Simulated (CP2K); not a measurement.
# C6H12 (cis-2-hexene), step by step

Aim: a structure relaxation (AM1), then molecular dynamics (AM1) of C6H12 (cis-2-hexene). 

Program for the calculation: CP2K 2026.2.

2 further runs of the same task are left out: 2 set aside as unsound or not needed.

**Measured values to compare with.**

From CRC Handbook of Chemistry and Physics, for the gas at 298.15 K: heat of formation -12.5 kcal/mol.

The results are compared with them further down.

**1. Starting point**

C6H12 has 18 atoms, charge 0, and is taken as a singlet. As SMILES, `C/C=C\CCC`. Geometry: relaxed at GFN2-xTB. This is one conformer, not always the lowest. The run starts from this shape.

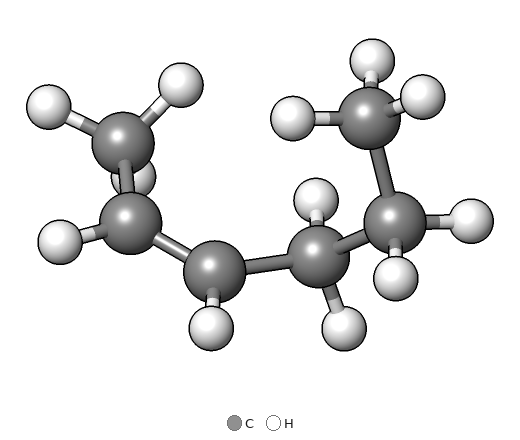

Viewed from a chosen angle; carbon grey, hydrogen white.

**2. A structure relaxation at AM1 (run 1)**

File job.inp:

```
&GLOBAL
   PROJECT_NAME job
   RUN_TYPE GEO_OPT
   PRINT_LEVEL LOW
&END

&FORCE_EVAL
   METHOD QUICKSTEP
   &DFT
      &QS
         METHOD AM1
         EPS_DEFAULT 1.0E-10
         &SE
            &COULOMB
               CUTOFF [angstrom] 50
               RC_RANGE [angstrom] 0
            &END
            &EXCHANGE
               CUTOFF [angstrom] 50
               RC_RANGE [angstrom] 0
            &END
         &END
      &END
      &POISSON
         PERIODIC NONE
         POISSON_SOLVER ANALYTIC
      &END
      &SCF
         SCF_GUESS ATOMIC
         EPS_SCF 1.0E-06
         MAX_SCF 100
         ADDED_MOS 2
         &DIAGONALIZATION
            ALGORITHM STANDARD
         &END
         &MIXING
            METHOD DIRECT_P_MIXING
            ALPHA 0.4
         &END
      &END
      &PRINT
         &MOMENTS
            PERIODIC F
            REFERENCE COM
            MAX_MOMENT 1
         &END
         &MULLIKEN OFF
         &END
         &HIRSHFELD OFF
         &END
      &END
   &END
   &SUBSYS
      &CELL
         ABC 17.1 17 16.2
         PERIODIC NONE
      &END
      &COORD
         C      6.863475     6.892350     8.302785
         C      8.094875     7.062350     9.140265
         C      9.305415     7.341970     8.682275
         C      9.685045     7.549120     7.249455
         C     10.271485     8.946220     7.020565
         C      9.237365    10.038110     7.263555
         H      6.922985     5.977320     7.713995
         H      6.740935     7.725880     7.614445
         H      5.979225     6.833460     8.931095
         H      7.957515     6.928600    10.205215
         H     10.124345     7.445370     9.383195
         H     10.439175     6.803630     6.978085
         H      8.822525     7.406130     6.598975
         H     11.120775     9.094540     7.691385
         H     10.640625     9.016470     5.994785
         H      8.408995     9.940860     6.564875
         H      8.843065     9.966110     8.274735
         H      9.680985    11.022680     7.133295
      &END
   &END
&END

&MOTION
   &GEO_OPT
      OPTIMIZER LBFGS
      MAX_ITER 100
      MAX_FORCE 4.5E-04
      RMS_FORCE 3.0E-04
   &END
   &PRINT
      &TRAJECTORY
         &EACH
            GEO_OPT 1
         &END
      &END
      &FORCES ON
         &EACH
            GEO_OPT 1
         &END
      &END
      &RESTART OFF
      &END
      &RESTART_HISTORY OFF
      &END
   &END
&END
```

Started as:

```bash
OMP_NUM_THREADS=1 cp2k.psmp job.inp > job.out
```

The log of the run:

```text
CP2K| version string:                                       CP2K version 2026.2
[...]
 GLOBAL| Method name                                                        CP2K
[...]
 GLOBAL| Run type                                                        GEO_OPT
[...]
                             - Atoms:                                         18
[...]
                             - Spherical basis functions:                     36
[...]
 Number of electrons:                                                         36
[...]
     1 P_Mix/Diag. 0.40E+00    0.0     0.86770339       -22.8163292802 -2.28E+01
[...]
  *** SCF run converged in    15 steps ***
[...]
 ENERGY| Total FORCE_EVAL ( QS ) energy [hartree]            -34.311356286505998
[...]
 OPT| Step number                                                              1
[...]
 OPT| Total energy [hartree]                                      -34.3172866644
[...]
 OPT| Step number                                                             18
[...]
 OPT| Total energy [hartree]                                      -34.3188152592
[...]
 OPT| Step number                                                             19
[...]
 OPT| Total energy [hartree]                                      -34.3188169480
[...]
 ***                    GEOMETRY OPTIMIZATION COMPLETED                      ***
[...]
     8 DIIS/Diag.  0.31E-06    0.0     0.00000066       -34.3188169480 -6.79E-12
  *** SCF run converged in     8 steps ***
  Core-core repulsion energy [eV]:                           3179.52066403515528
  Core Hamiltonian energy [eV]:                             -1405.73640119831816
  Two-electron integral energy [eV]:                        -5415.29352862108226
  Electronic energy [eV]:                                   -4113.38316550885884
  Total energy [eV]:                                         -933.86250147370367
  Atomic reference energy [eV]:                               933.22711167889906
  Heat of formation [kcal/mol]:                               -14.65243791590398
[...]
 SE_DIPOLE| Moment [Debye]          0.05954623      -0.01018907       0.17226062
 SE_DIPOLE| Derivative [a.u.]       0.00000000       0.00000000       0.00000000
 ENERGY| Total FORCE_EVAL ( QS ) energy [hartree]            -34.318816947955384
[...]
```

Wall time 1.2 s (1 thread of Arm Neoverse N1, shared host); peak memory 0.14 GiB.

Steps, from the record of the run:

| step | energy from the first frame kept (eV) | largest force (eV/Å) |
| --- | --- | --- |
| 1 | 0.0000 | 1.0110 |
| 2 | -0.0227 | 0.6129 |
| 3 | -0.0333 | 0.3058 |
| 4 | -0.0379 | 0.0961 |
| 5 | -0.0384 | 0.0758 |
| 6 | -0.0388 | 0.0672 |
| 7 | -0.0394 | 0.1489 |
| 8 | -0.0398 | 0.0525 |
| 9 | -0.0399 | 0.0250 |
| 10 | -0.0400 | 0.0336 |
| 11 | -0.0401 | 0.0337 |
| 12 | -0.0404 | 0.0637 |
| 13 | -0.0406 | 0.1126 |
| 14 | -0.0410 | 0.0466 |
| 15 | -0.0413 | 0.0344 |
| 16 | -0.0415 | 0.0485 |
| 17 | -0.0415 | 0.0442 |
| 18 | -0.0416 | 0.0187 |
| 19 | -0.0416 | 0.0149 |
| 20 | -0.0416 | 0.0149 |

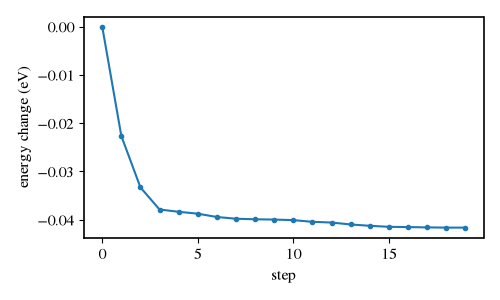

Energy along the run.

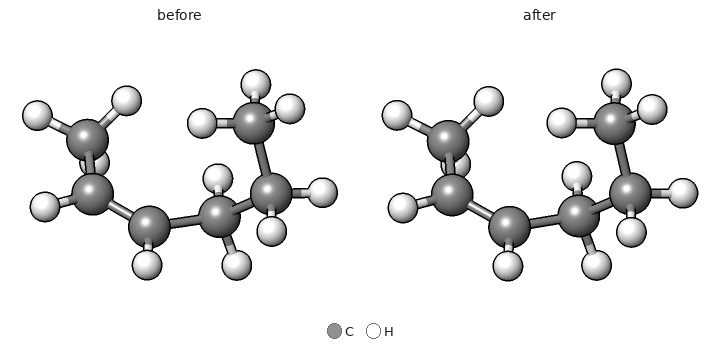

Before and after, at one scale.

After the run. Some bond lengths: C1–C2 1.476 Å, C2–C3 1.336 Å, C3–C4 1.483 Å, C4–C5 1.517 Å, C5–C6 1.507 Å, C1–H7 1.119 Å, C1–H8 1.119 Å, C1–H9 1.117 Å, C2–H10 1.103 Å, C3–H11 1.104 Å, C4–H12 1.125 Å, C4–H13 1.123 Å, C5–H14 1.122 Å, C5–H15 1.122 Å, C6–H16 1.117 Å, C6–H17 1.117 Å. Some angles: C1–C2–C3 125.2°, C2–C3–C4 125.4°, C3–C4–C5 112.0°, C4–C5–C6 112.1°, C1–C2–H10 115.2°, C3–C2–H10 119.6°, C2–C1–H7 110.5°, C2–C1–H8 111.0°, C2–C1–H9 110.9°, C2–C3–H11 120.2°.

**3. Molecular dynamics at AM1 (NVE dynamics) (run 2)**

File run.inp:

```
&FORCE_EVAL
  METHOD QS
  &DFT
    ! Quickstep
    &QS
      METHOD AM1
      EPS_DEFAULT 1.0E-10
      &SE
        &COULOMB
          CUTOFF [angstrom] 50
          RC_RANGE [angstrom] 0
        &END COULOMB
        &EXCHANGE
          CUTOFF [angstrom] 50
          RC_RANGE [angstrom] 0
        &END EXCHANGE
      &END SE
    &END QS
    ! cluster boundary conditions
    &POISSON
      PERIODIC NONE
      POISSON_SOLVER ANALYTIC
    &END POISSON
    ! self-consistent field
    &SCF
      SCF_GUESS ATOMIC
      EPS_SCF 1.0E-06
      MAX_SCF 100
      ADDED_MOS 2
      &DIAGONALIZATION
        ALGORITHM STANDARD
      &END DIAGONALIZATION
      &MIXING
        METHOD DIRECT_P_MIXING
        ALPHA 0.4
      &END MIXING
    &END SCF
    ! extra output
    &PRINT
      &MOMENTS
        PERIODIC F
        REFERENCE COM
        MAX_MOMENT 1
      &END MOMENTS
      &MULLIKEN OFF
      &END MULLIKEN
      &HIRSHFELD OFF
      &END HIRSHFELD
    &END PRINT
  &END DFT
  ! structure
  &SUBSYS
    ! box in angstrom
    &CELL
      ABC 17.2 17.1 16.2
      PERIODIC NONE
    &END CELL
    &COORD
      C      6.936645     6.943405     8.304108
      C      8.142290     7.095014     9.142476
      C      9.361042     7.403344     8.689048
      C      9.718422     7.618940     7.266506
      C     10.306582     8.997352     7.030486
      C      9.293288    10.090519     7.252938
      H      6.999630     6.007583     7.693578
      H      6.826572     7.807500     7.601162
      H      6.016584     6.889017     8.935908
      H      7.986957     6.933612    10.222570
      H     10.202985     7.514960     9.393608
      H     10.475044     6.841852     6.968552
      H      8.823796     7.478971     6.602626
      H     11.183416     9.151502     7.713042
      H     10.690262     9.049751     5.977430
      H      8.441554     9.990973     6.537146
      H      8.883238    10.035957     8.291012
      H      9.763478    11.092418     7.108160
    &END COORD
  &END SUBSYS
&END FORCE_EVAL

! ionic moves
&MOTION
  &MD
    ENSEMBLE NVE
    STEPS 30
    TIMESTEP 0.5
    TEMPERATURE 500
  &END MD
  &PRINT
    &TRAJECTORY
      &EACH
        MD 1
      &END EACH
    &END TRAJECTORY
    &FORCES ON
      &EACH
        MD 1
      &END EACH
    &END FORCES
    &RESTART OFF
    &END RESTART
    &RESTART_HISTORY OFF
    &END RESTART_HISTORY
  &END PRINT
&END MOTION

&GLOBAL
  PROJECT_NAME run
  RUN_TYPE MD
  PRINT_LEVEL LOW
  SEED 3174
&END GLOBAL
```

Started as:

```bash
OMP_NUM_THREADS=1 cp2k.psmp -i run.inp -o run.out
```

The log of the run:

```text
CP2K| version string:                                       CP2K version 2026.2
[...]
 GLOBAL| Method name                                                        CP2K
[...]
 GLOBAL| Run type                                                             MD
[...]
                             - Atoms:                                         18
[...]
                             - Spherical basis functions:                     36
[...]
 Number of electrons:                                                         36
[...]
     1 P_Mix/Diag. 0.40E+00    0.0     0.84898276       -22.9424732296 -2.29E+01
[...]
  *** SCF run converged in    15 steps ***
[...]
 ENERGY| Total FORCE_EVAL ( QS ) energy [hartree]            -34.318816948510985
[...]
 MD| Step number                                                               1
[...]
     9 DIIS/Diag.  0.62E-07    0.0     0.00000017       -34.3077284011 -3.65E-12
  *** SCF run converged in     9 steps ***
  Core-core repulsion energy [eV]:                           3179.14178295714146
  Core Hamiltonian energy [eV]:                             -1405.51217853141065
  Two-electron integral energy [eV]:                        -5414.38074238933223
  Electronic energy [eV]:                                   -4112.70254972607654
  Total energy [eV]:                                         -933.56076676893520
  Atomic reference energy [eV]:                               933.22711167889906
  Heat of formation [kcal/mol]:                                -7.69426977275095
[...]
 SE_DIPOLE| Moment [Debye]          0.11514958      -0.05696559       0.14971209
 SE_DIPOLE| Derivative [a.u.]      -0.00021837      -0.00028443      -0.00045179
 ENERGY| Total FORCE_EVAL ( QS ) energy [hartree]            -34.307728401104612
[...]
 MD| Temperature [K]                             354.907035           290.748304
[...]
```

It took 1.5 s on 1 thread of Arm Neoverse N1, shared host; peak memory 0.14 GiB.

Step by step:

| step | potential energy change (eV) | largest force (eV/Å) | temperature (K) |
| --- | --- | --- | --- |
| 0 | 0.0000 | 0.0149 | 500 |
| 2 | 0.0761 | 1.0683 | 464 |
| 4 | 0.2455 | 1.8576 | 383 |
| 6 | 0.4002 | 2.0158 | 308 |
| 8 | 0.5008 | 2.3008 | 259 |
| 10 | 0.5896 | 2.4646 | 216 |
| 12 | 0.6927 | 2.5930 | 166 |
| 14 | 0.7696 | 2.8989 | 130 |
| 16 | 0.7560 | 3.0525 | 137 |
| 18 | 0.6324 | 2.8771 | 196 |
| 20 | 0.4563 | 2.4039 | 280 |
| 22 | 0.3228 | 2.1493 | 344 |
| 24 | 0.2798 | 1.6938 | 366 |
| 26 | 0.2890 | 2.1475 | 362 |
| 28 | 0.2939 | 2.2103 | 359 |
| 30 | 0.3017 | 1.8927 | 355 |

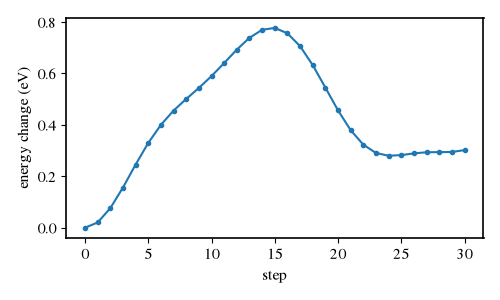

Energy along the run.

**4. Summary of results**

| quantity | value |
| --- | --- |
| run 1, AM1: total energy at the end | -34.31882 Eh |
| run 1, AM1: dipole moment | 0.18 D |
| run 1, AM1: heat of formation | -14.7 kcal/mol |
| run 2, AM1: potential energy of the last frame | -34.30773 Eh |

**Reading.** The optimisation (run 1, AM1) took 19 steps. At AM1: The measured heat of formation at 298 K is -12.5 kcal/mol (CRC Handbook of Chemistry and Physics); the method is off by -2.2 kcal/mol. The run spans only 15 fs, so it is not equilibrated: the temperature averages 293 K over its second half, against 500 K at the start, as kinetic energy flows into the vibrations of a start near a minimum.
